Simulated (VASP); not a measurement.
# Sr₂MnSi₂O₇: crystal structure

Sr₂MnSi₂O₇, tetragonal, space group P4̄2₁m (No. 113), with a = 8.030 Å and c = 5.079 Å. Cell and atoms were relaxed with LDA+U in VASP.

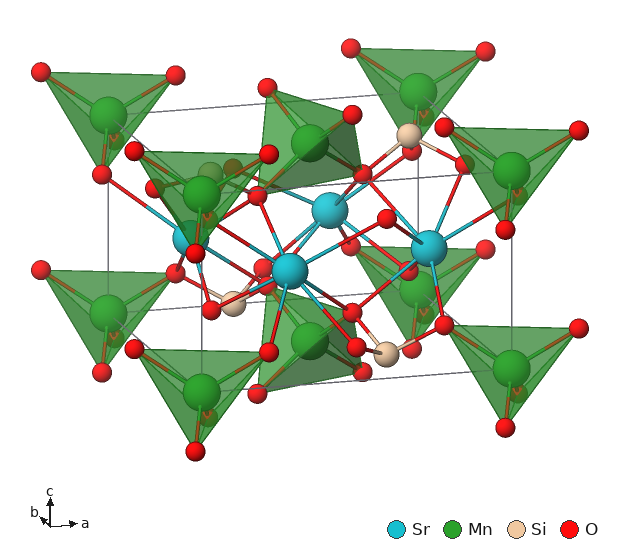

The Mn atoms sit inside the shaded polyhedra. Thin lines mark the conventional cell. Atoms beyond the cell are drawn where they complete the neighbours of those inside.

Each Sr has eight O neighbours, four at 2.52–2.56 Å and four at 2.71–2.74 Å. Around each Mn lie four O, at the corners of a tetrahedron, 1.99 Å away. Each Si has four O neighbours, 1.60–1.66 Å away, at the corners of a distorted tetrahedron. No two MnO₄ tetrahedra have an atom in common. The SiO₄ tetrahedra share corners with one another. The bonds link all atoms into one three-dimensional net.

The conventional cell holds 2 formula units in 327.5 Å³, which makes a density of 4.04 g/cm³. The relaxed cell's volume is 4.0 % smaller than the measured one.

The run (VASP, cell relaxation, LDA+U, spin-polarised, Sr2MnSi2O7, 24 atoms, k-mesh 3×3×5, cutoff 520 eV) took 23 min on 8 MPI ranks of Intel Xeon 6975P-C (Granite Rapids), shared host.
